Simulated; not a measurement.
# Two runs on ZrS

System: ZrS (I4mm, 2 atoms in the cell).
Method of run A: DFT PBE, scalar-relativistic, plane waves, PAW, PAW set soft_1, no spin polarisation.

The structure derives from an entry of the Crystallography Open Database. Text and figures count atoms from 1; the logs count them from 0 in places.

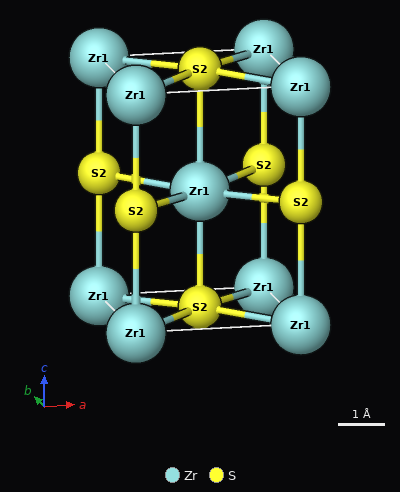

**Figure 1.** The input geometry (ball-and-stick view of the cell 2 times as large as that of the calculation, set on its symmetry axes, seen slightly off an axis; atoms are numbered from 1 in the order of the input).

**Input file, run A**
```yaml
crystal:
  lattice:
    - [0.0, 2.6144917853, 2.6144917853]
    - [2.6754094439, 0.0, 2.6144917853]
    - [2.6754094439, 2.6144917853, 0.0]
  atoms:
    - { symbol: Zr, position: [-0.0040528376, 0.0040528376, 0.0040528376] }
    - { symbol: S, position: [0.5115318779, 0.4884681221, 0.4884681221] }
basis:
  ecutwfc: 420
kpoints:
  mp_grid: { grid: [14, 14, 14] }
hamiltonian:
  xc: pbe
  pseudopotentials: { kind: paw, paw: { folder: soft_1 } }
scf:
  occupations: { method: gaussian, width: 0.15 }
output:
  forces: true
  stress: true
  eigenvalues: true
```

Launched with:
```bash
dft run input.yaml --threads 1 --pin off --max-ram 2048MiB --backend cpu --events-out ev --progress --plain --runs-dir out
```

Hardware: 1 thread of Arm Neoverse N1, 98 GiB of memory available, shared host.

**Output, shortened to warnings, some set-up lines, iterations and results (run A)**
```
Basis set: ecut = 420 eV, 725 PW (Γ), exchange–correlation on 50×54×54 points (8 copies of the dense FFT grid, shifted against one another)
Symmetry: 8 space group operations
k-points: 244 of 2744 (time reversal used)
Initial density: superposition of atomic densities (chi_scale 0.1, normalization cell, long waves kept (reshape's long-wave potential 0.00 eV rms))
[...]
SCF iter   1: F=—  HF=-5088.768141 eV  |F-HF|=—  |Δ(HF+E_count)|=         —  Δρ=2.84e-2  dr2=3.25e-1  ethr=3.10e-3  ⟨swp⟩=6.1  Hψ=44310  notcnv=0
SCF iter   2: F=—  HF=-5088.700201 eV  |F-HF|=—  |Δ(HF+E_count)|=   6.79e-2  Δρ=1.33e-2  dr2=5.69e-2  ethr=1.80e-3  ⟨swp⟩=1.9  Hψ=6554  notcnv=0  defer=393
SCF iter   3: F=—  HF=-5088.686796 eV  |F-HF|=—  |Δ(HF+E_count)|=   1.34e-2  Δρ=2.87e-3  dr2=2.43e-3  ethr=3.16e-4  ⟨swp⟩=2.1  Hψ=4557  notcnv=0  defer=393
SCF iter   4: F=—  HF=-5088.686625 eV  |F-HF|=—  |Δ(HF+E_count)|=   1.71e-4  Δρ=4.84e-4  dr2=8.80e-5  ethr=1.35e-5  ⟨swp⟩=2.2  Hψ=4559  notcnv=0  defer=393
SCF iter   5: F=—  HF=-5088.686639 eV  |F-HF|=—  |Δ(HF+E_count)|=   1.36e-5  Δρ=1.23e-4  dr2=5.67e-6  ethr=4.89e-7  ⟨swp⟩=2.1  Hψ=5092  notcnv=0  defer=447
SCF iter   6: F=—  HF=-5088.686641 eV  |F-HF|=—  |Δ(HF+E_count)|=   2.20e-6  Δρ=2.81e-5  dr2=3.68e-7  ethr=3.15e-8  ⟨swp⟩=2.4  Hψ=5008  notcnv=0  defer=455
SCF iter   7: F=-5088.686641 eV  HF=-5088.686641 eV  |F-HF|=4.00e-10  |Δ(HF+E_count)|=   3.83e-8  Δρ=4.23e-6  dr2=5.54e-9  ethr=5.56e-10  ⟨swp⟩=10.0  Hψ=22064  notcnv=0
SCF 1 converged in 7 iterations: F = -5088.686641 eV  dr2 = 5.54e-9
SCF converged after 7 iterations
Free energy (F): -5088.686641 eV
Harris-Foulkes:  -5088.686641 eV  (|F-HF|=4.00e-10)
Internal energy: -5088.670327 eV  (E = F + TS)
E sigma→0 (E₀):  -5088.678484 eV
Entropy (-TS):   -0.016313 eV (-8.157 meV/atom)
Fermi energy:    14.410924 eV
--- Per-component energies (eV) ---
  E_band       = -76.015566
  E_kinetic    = 426.088310
  E_local      = -689.243293  (includes V_loc(G=0)·N_el)
  E_nonlocal   = 108.640963
  E_hartree    = 225.489129
  E_xc         = -245.647138
  E_vxc        = -268.380253  (∫ρ·V_xc dr)
  E_paw        = -3572.510223  (= ΣΔE_a)
  E_vpaw       = -104.099063  (= ΣTr[D̂ρ^β])
  E_aug_tail   = -0.000025  (compensation charges beyond the density's cutoff)
  E_ewald      = -1341.488051
  E_smearing   = -0.016313  (= −TS)
  E_closure    = 0.000000  (closes the sum)
  Σ components = -5088.686641   (vs F -5088.686641, Δ=0.00e0)
--- Forces (eV/Å), atoms counted from 1 ---
  atom   1  Zr    -0.26212529    -0.00000000     0.00000000
  atom   2  S      0.26210105    -0.00000000     0.00000000
  max |Σ_I F_I| component: 2.42e-5 eV/Å
--- Stress (GPa, compression-positive) ---
       -4.793331       0.000000       0.000000
        0.000000      -1.211417       0.000000
        0.000000       0.000000      -1.211417
  P = ⅓ Tr σ = -2.4054 GPa (-24.054 kbar)
```

For run B the input was changed thus:
```diff
-    - { symbol: Zr, position: [-0.0040528376, 0.0040528376, 0.0040528376] }
-    - { symbol: S, position: [0.5115318779, 0.4884681221, 0.4884681221] }
+    - { symbol: Zr, position: [0.0, 0.0, 0.0] }
+    - { symbol: S, position: [0.5, 0.5, 0.5] }
```

Predict how the results change.

With the same functional and potentials, run B lies 5.2 meV per atom lower. The pressure goes from −2.41 to −2.74 GPa. The largest force goes from 0.262 to 0.000 eV/Å. The number of SCF iterations is the same. On the same kind of shared host run B took about 0.57 times as long.

**Output, shortened to warnings, some set-up lines, iterations and results (run B)**
```
Basis set: ecut = 420 eV, 725 PW (Γ), exchange–correlation on 50×54×54 points (8 copies of the dense FFT grid, shifted against one another)
Symmetry: 16 space group operations
k-points: 244 of 2744
Initial density: superposition of atomic densities (chi_scale 0.1, normalization cell, long waves kept (reshape's long-wave potential 0.00 eV rms))
[...]
SCF iter   1: F=—  HF=-5088.774772 eV  |F-HF|=—  |Δ(HF+E_count)|=         —  Δρ=2.81e-2  dr2=3.14e-1  ethr=3.10e-3  ⟨swp⟩=6.1  Hψ=44242  notcnv=0
SCF iter   2: F=—  HF=-5088.709200 eV  |F-HF|=—  |Δ(HF+E_count)|=   6.56e-2  Δρ=1.30e-2  dr2=5.25e-2  ethr=1.75e-3  ⟨swp⟩=1.9  Hψ=6542  notcnv=0  defer=365
SCF iter   3: F=—  HF=-5088.697136 eV  |F-HF|=—  |Δ(HF+E_count)|=   1.21e-2  Δρ=2.81e-3  dr2=2.12e-3  ethr=2.91e-4  ⟨swp⟩=2.1  Hψ=4567  notcnv=0  defer=365
SCF iter   4: F=—  HF=-5088.697032 eV  |F-HF|=—  |Δ(HF+E_count)|=   1.03e-4  Δρ=4.52e-4  dr2=7.58e-5  ethr=1.18e-5  ⟨swp⟩=2.2  Hψ=4620  notcnv=0  defer=365
SCF iter   5: F=—  HF=-5088.697044 eV  |F-HF|=—  |Δ(HF+E_count)|=   1.20e-5  Δρ=1.20e-4  dr2=5.61e-6  ethr=4.21e-7  ⟨swp⟩=2.1  Hψ=5018  notcnv=0  defer=411
SCF iter   6: F=—  HF=-5088.697046 eV  |F-HF|=—  |Δ(HF+E_count)|=   2.13e-6  Δρ=2.79e-5  dr2=3.80e-7  ethr=3.12e-8  ⟨swp⟩=2.3  Hψ=4773  notcnv=0  defer=419
SCF iter   7: F=-5088.697046 eV  HF=-5088.697046 eV  |F-HF|=1.01e-9  |Δ(HF+E_count)|=   2.63e-8  Δρ=3.93e-6  dr2=3.30e-9  ethr=5.56e-10  ⟨swp⟩=9.9  Hψ=21799  notcnv=0
SCF 1 converged in 7 iterations: F = -5088.697046 eV  dr2 = 3.30e-9
SCF converged after 7 iterations
Free energy (F): -5088.697046 eV
Harris-Foulkes:  -5088.697046 eV  (|F-HF|=1.01e-9)
Internal energy: -5088.681044 eV  (E = F + TS)
E sigma→0 (E₀):  -5088.689045 eV
Entropy (-TS):   -0.016002 eV (-8.001 meV/atom)
Fermi energy:    14.418304 eV
--- Per-component energies (eV) ---
  E_band       = -76.029029
  E_kinetic    = 425.977106
  E_local      = -688.431041  (includes V_loc(G=0)·N_el)
  E_nonlocal   = 108.619113
  E_hartree    = 225.115843
  E_xc         = -245.615771
  E_vxc        = -268.339270  (∫ρ·V_xc dr)
  E_paw        = -3572.499237  (= ΣΔE_a)
  E_vpaw       = -104.086582  (= ΣTr[D̂ρ^β])
  E_aug_tail   = -0.000025  (compensation charges beyond the density's cutoff)
  E_ewald      = -1341.847033
  E_smearing   = -0.016002  (= −TS)
  E_closure    = -0.000000  (closes the sum)
  Σ components = -5088.697046   (vs F -5088.697046, Δ=0.00e0)
--- Forces (eV/Å), atoms counted from 1 ---
  atom   1  Zr     0.00000000     0.00000000    -0.00000000
  atom   2  S      0.00000000    -0.00000000    -0.00000000
  max |Σ_I F_I| component: 1.58e-30 eV/Å
--- Stress (GPa, compression-positive) ---
       -5.992031       0.000000       0.000000
        0.000000      -1.107902       0.000000
        0.000000       0.000000      -1.107902
  P = ⅓ Tr σ = -2.7359 GPa (-27.359 kbar)
```

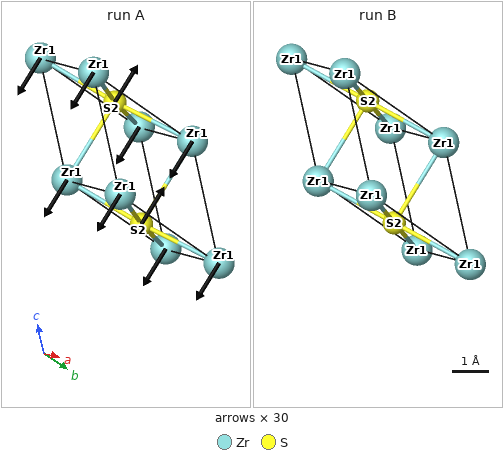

**Figure 2.** The two input geometries at one scale (ball-and-stick view of the reduced cell, seen slightly off an axis). The black arrows on the first give the shifts of the atoms relative to the cell, with their mean removed, magnified 30 times. The largest moves, 0.042 Å, are those of Zr1 and S2. By element the largest moves are Zr 0.042 Å, S 0.042 Å. (The mean shift of all atoms is removed.) The cell stays as it was. Among the contacts that change: Zr1–S2 2.759 → 2.675 Å.

**The two runs side by side**

```tsv
quantity	run A	run B
outcome	converged	converged
free energy per atom (eV)	−2544.3433	−2544.3485
energy per atom, smearing taken to zero (eV)	−2544.3392	−2544.3445
gap on the mesh (eV)	0.00	0.00
pressure (GPa)	−2.41	−2.74
largest force (eV/Å)	0.262	0.000
SCF iterations	7	7
irreducible k-points	244	244
plane waves at Γ	725	725
wall time (shared host)	27 s	15 s
```
